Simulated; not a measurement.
# C₂H₃AlClNO: one molecule under many settings, part 2 of 2

Gaussian basis; the settings change from run to run.

## Step 7: PBEsol/6-31G

This run has multiplicity 3, restricted open-shell orbitals, D3(BJ) with three-body dispersion.

in.yaml reads:

```yaml
crystal:
  periodic: [false, false, false]
  atoms:
    - {symbol: C, position_ang: [0.690414, -1.301747, -0.923852]}
    - {symbol: Al, position_ang: [0.238505, -0.233133, 0.614123]}
    - {symbol: Cl, position_ang: [0.831507, -0.739558, 2.554254]}
    - {symbol: N, position_ang: [-0.709345, 1.244656, 0.450812]}
    - {symbol: C, position_ang: [-1.337944, 2.260808, 0.499030]}
    - {symbol: O, position_ang: [-1.952474, 3.250006, 0.527990]}
    - {symbol: H, position_ang: [1.285843, -0.718695, -1.632694]}
    - {symbol: H, position_ang: [1.256790, -2.194501, -0.653999]}
    - {symbol: H, position_ang: [-0.214796, -1.613937, -1.452765]}
basis:
  gaussian: {orbitals: 6-31G}
magnetization: {spin_polarized: false, initial_magnetization: 2}
hamiltonian: {xc: {name: PBEsol}, dispersion: d3bjatm}
```

On the command line:

```bash
> dft run in.yaml --threads 4 --pin off --events-out ev --progress --plain --max-ram 10444MiB
```

The program printed (excerpt; [...] marks lines left out):

```text
Functional definition: PBEsol
  name "PBEsol"
  cite "Perdew et al., Phys. Rev. Lett. 100, 136406 (2008) doi:10.1103/PhysRevLett.100.136406"
  cite "Perdew, Burke & Ernzerhof, Phys. Rev. Lett. 77, 3865 (1996) doi:10.1103/PhysRevLett.77.3865"
  parent pbesol
[...]
835 factors; integrals over basis functions are off by at most 2.0e-4 eV
[...]
mean field -24705.47521902 eV, -907.9094683263 hartree, gradient 1.8e-6 eV, S^2 2.000000; 12 other end points of the search recorded, 0 dependent functions left out
reference -24705.47526427 eV, -907.9094699892 hartree; 31, 29 occupied and 37, 39 virtual orbitals, 835 factors
Total energy: -24705.56378257 eV, -907.9127229767 hartree
```

Run time: 9.5 s. Hardware: 4 threads of Arm Neoverse V1, shared host.

## Step 8: wB97/def2-SVP

Set apart from the defaults: charge -1, multiplicity 2, a point charge of 0.50 e beside it.

Edit in.yaml of step 7 so:

```diff
@@ -13,4 +13,6 @@
 basis:
-  gaussian: {orbitals: 6-31G}
-magnetization: {spin_polarized: false, initial_magnetization: 2}
-hamiltonian: {xc: {name: PBEsol}, dispersion: d3bjatm}
+  gaussian: {orbitals: def2-SVP, point_charges: [{charge: 0.50, position_ang: [4.312, 0.958, 0.497]}]}
+total_charge: -1
+magnetization: {spin_polarized: true, initial_magnetization: 1}
+hamiltonian: {xc: {name: wB97}}
+output: {forces: true}
```

Launched as before.

The program printed (excerpt; [...] marks lines left out):

```text
Functional definition: wB97
  name "wB97"
  cite "Chai & Head-Gordon, J. Chem. Phys. 128, 084106 (2008) doi:10.1063/1.2834918"
  cite "Becke, J. Chem. Phys. 107, 8554 (1997) doi:10.1063/1.475007"
[...]
  # The coefficients of nought are those of the uniform gas.
[...]
      + integral(e_c_pw_opposite_spin*poly(b97_u_opposite, 1, cos1, cos2, cos3, cos4))
1193 factors; their error is unknown
368 factors; integrals over basis functions are off by at most 1.6e-5 eV
[...]
mean field -24772.53972996 eV, -910.3740436454 hartree, gradient 5.4e-5 eV, S^2 0.753111; 2 other end points of the search recorded, 0 dependent functions left out
[...]
reference -24772.53972471 eV, -910.3740434526 hartree; 31, 30 occupied and 76, 77 virtual orbitals, 1193 factors
Total energy: -24772.53972471 eV, -910.3740434526 hartree
Atom 0 at     0.690414    -1.301747    -0.923852 Å, force    -0.749716    -0.428085    -0.295873 eV/Å
Atom 1 at     0.238505    -0.233133     0.614123 Å, force     2.982450     1.039286    -0.791578 eV/Å
Atom 2 at     0.831507    -0.739558     2.554254 Å, force    -0.158397    -0.800350     1.542178 eV/Å
Atom 3 at    -0.709345     1.244656     0.450812 Å, force    -1.518012     0.976436     0.010653 eV/Å
Atom 4 at    -1.337944     2.260808     0.499030 Å, force     1.081691    -2.182042    -0.108894 eV/Å
Atom 5 at    -1.952474     3.250006     0.527990 Å, force    -1.160647     2.150723     0.054983 eV/Å
Atom 6 at     1.285843    -0.718695    -1.632694 Å, force     0.098863     0.137824    -0.078475 eV/Å
Atom 7 at     1.256790    -2.194501    -0.653999 Å, force     0.223491    -0.375720     0.096265 eV/Å
Atom 8 at    -0.214796    -1.613937    -1.452765 Å, force    -0.294456    -0.403360    -0.473226 eV/Å
Dipole moment:    -0.676272    -0.354787    -0.040531 e Å
```

It took 7.5 s on 4 threads of Arm Neoverse V1, shared host.

Largest force 3.256 eV/Å, ⟨S²⟩ 0.753.

## Step 9: PBE0-DH/6-31G

Set apart from the defaults: charge -1, multiplicity 2, finite nuclei.

Edit in.yaml of step 8 so:

```diff
@@ -13,6 +13,6 @@
 basis:
-  gaussian: {orbitals: def2-SVP, point_charges: [{charge: 0.50, position_ang: [4.312, 0.958, 0.497]}]}
+  gaussian: {orbitals: 6-31G, nuclear_model: gaussian}
 total_charge: -1
 magnetization: {spin_polarized: true, initial_magnetization: 1}
-hamiltonian: {xc: {name: wB97}}
+hamiltonian: {xc: {name: PBE0-DH}}
 output: {forces: true}
```

Launched as before.

The program printed (excerpt; [...] marks lines left out):

```text
Functional definition: PBE0-DH
  name "PBE0-DH"
  cite "Brémond & Adamo, J. Chem. Phys. 135, 024106 (2011) doi:10.1063/1.3604569"
  cite "Perdew, Burke & Ernzerhof, Phys. Rev. Lett. 77, 3865 (1996) doi:10.1103/PhysRevLett.77.3865"
[...]
835 factors; integrals over basis functions are off by at most 2.0e-4 eV
[...]
mean field -24759.63408805 eV, -909.8997700530 hartree, gradient 1.2e-6 eV, S^2 0.759447; 3 other end points of the search recorded, 0 dependent functions left out
14 core orbitals not correlated: weight in the atoms' cores, before any rotation towards them, 1.000 or more for the frozen orbitals, at most 0.000 for the correlated occupied ones
reference -24759.63411053 eV, -909.8997708791 hartree; 17, 16 occupied and 37, 38 virtual orbitals, 835 factors
second order -17.10636379 eV of doubles, -0.00000000 eV of singles
[...]
Total energy: -24761.77240600 eV, -909.9783517884 hartree
Atom 0 at     0.690414    -1.301747    -0.923852 Å, force     0.125735    -0.355553    -1.053737 eV/Å
Atom 1 at     0.238505    -0.233133     0.614123 Å, force    -0.170232    -0.166605    -1.621834 eV/Å
Atom 2 at     0.831507    -0.739558     2.554254 Å, force     0.830782    -0.697459     2.716856 eV/Å
Atom 3 at    -0.709345     1.244656     0.450812 Å, force    -0.704754     1.144645     0.016223 eV/Å
Atom 4 at    -1.337944     2.260808     0.499030 Å, force     2.491081    -4.022067    -0.178135 eV/Å
Atom 5 at    -1.952474     3.250006     0.527990 Å, force    -2.727023     4.384531     0.114291 eV/Å
Atom 6 at     1.285843    -0.718695    -1.632694 Å, force     0.075482    -0.121246    -0.025818 eV/Å
Atom 7 at     1.256790    -2.194501    -0.653999 Å, force     0.023202    -0.044162     0.040229 eV/Å
Atom 8 at    -0.214796    -1.613937    -1.452765 Å, force     0.055727    -0.122083    -0.008075 eV/Å
Dipole moment:     0.067826    -0.160884    -0.281661 e Å
```

Run time: 5.5 s. Hardware: 4 threads of Arm Neoverse V1, shared host.

Largest force 5.165 eV/Å, ⟨S²⟩ 0.759.

## Step 10: BHLYP/x2c-TZVPPall

Edit in.yaml of step 9 so:

```diff
@@ -13,6 +13,4 @@
 basis:
-  gaussian: {orbitals: 6-31G, nuclear_model: gaussian}
-total_charge: -1
-magnetization: {spin_polarized: true, initial_magnetization: 1}
-hamiltonian: {xc: {name: PBE0-DH}}
+  gaussian: {orbitals: x2c-TZVPPall}
+hamiltonian: {xc: {name: BHLYP}}
 output: {forces: true}
```

Same command.

The program printed (excerpt; [...] marks lines left out):

```text
Functional definition: BHLYP
  name "BHLYP"
  cite "Becke, J. Chem. Phys. 98, 1372 (1993) doi:10.1063/1.464304"
  cite "Becke, Phys. Rev. A 38, 3098 (1988) doi:10.1103/PhysRevA.38.3098"
  cite "Lee, Yang & Parr, Phys. Rev. B 37, 785 (1988) doi:10.1103/PhysRevB.37.785"
[...]
1612 factors; their error is unknown
[...]
mean field -24836.81712496 eV, -912.7361943430 hartree, gradient 3.7e-5 eV, S^2 0.000000; 0 other end points of the search recorded, 0 dependent functions left out
[...]
reference -24836.81732427 eV, -912.7362016676 hartree; 30, 30 occupied and 220, 220 virtual orbitals, 1612 factors
Total energy: -24836.81732427 eV, -912.7362016676 hartree
Relativity: scalar
Atom 0 at     0.690414    -1.301747    -0.923852 Å, force     0.042100    -0.103227    -0.165438 eV/Å
Atom 1 at     0.238505    -0.233133     0.614123 Å, force    -0.059905     0.098844     0.006603 eV/Å
Atom 2 at     0.831507    -0.739558     2.554254 Å, force    -0.023263     0.017947    -0.083450 eV/Å
Atom 3 at    -0.709345     1.244656     0.450812 Å, force    -0.497937     0.810735     0.063204 eV/Å
Atom 4 at    -1.337944     2.260808     0.499030 Å, force    -0.008760     0.007769    -0.025477 eV/Å
Atom 5 at    -1.952474     3.250006     0.527990 Å, force     0.611859    -0.984062    -0.025814 eV/Å
Atom 6 at     1.285843    -0.718695    -1.632694 Å, force    -0.159049    -0.168960     0.184405 eV/Å
Atom 7 at     1.256790    -2.194501    -0.653999 Å, force    -0.158594     0.245708    -0.088816 eV/Å
Atom 8 at    -0.214796    -1.613937    -1.452765 Å, force     0.253547     0.075246     0.134782 eV/Å
Dipole moment:     0.203547    -0.403092    -0.341315 e Å
```

Wall time 5.5 s (4 threads of Arm Neoverse V1, shared host); peak memory 0.75 GiB.

Largest force 1.159 eV/Å, dipole 2.72 D.

## Step 11: The runs in one table

| level | charge | multiplicity | geometry | functions | energy (eV) | time |
| --- | --- | --- | --- | --- | --- | --- |
| r2SCAN0/6-31G | 0 | 1 | relaxed | 68 | -24821.127 | 2.4 s |
| PBE-QIDH/cc-pVTZ-DK | 0 | 1 | relaxed | 230 | -24820.449 | 25 s |
| HF/cc-pVTZ-DK | 0 | 1 | shaken | 230 | -24773.785 | 1.4 s |
| r2SCAN50/6-31G | 0 | 1 | shaken | 68 | -24771.117 | 2 s |
| wB97/x2c-TZVPPall | 0 | 3 | scaled | 250 | -24829.826 | 37 s |
| PBEsol/6-31G | 0 | 3 | relaxed | 68 | -24705.564 | 9.5 s |
| wB97/def2-SVP | -1 | 2 | relaxed, point charge | 107 | -24772.540 | 7.5 s |
| PBE0-DH/6-31G | -1 | 2 | relaxed | 68 | -24761.772 | 5.5 s |
| BHLYP/x2c-TZVPPall | 0 | 1 | relaxed | 250 | -24836.817 | 5.5 s |

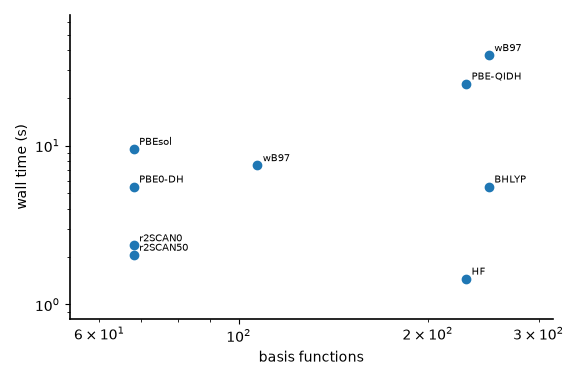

Wall time against the number of basis functions (shared host).

## Step 12: Summary of results

What follows sums up all 2 parts.

```
                                         quantity                    value
                                             runs                        9
                                         quickest     HF/cc-pVTZ-DK, 1.4 s
                                          slowest  wB97/x2c-TZVPPall, 37 s
spread of total energies, same state and geometry                  16.4 eV
                  dipole, same state and geometry           2.62 to 3.20 D
```

**Reading.** wB97/x2c-TZVPPall took 26 times as long as HF/cc-pVTZ-DK. The jobs differ in tasks and options as well as level. The totals spread over 16 eV; they can't be compared across methods or bases. At the PBE0-D4/def2-TZVP geometry and in the same state, the sound runs without point charges leave forces up to 2.47 eV/Å (r2SCAN0/6-31G). At that geometry and state the dipole changes by 22 % between the lowest and highest value.
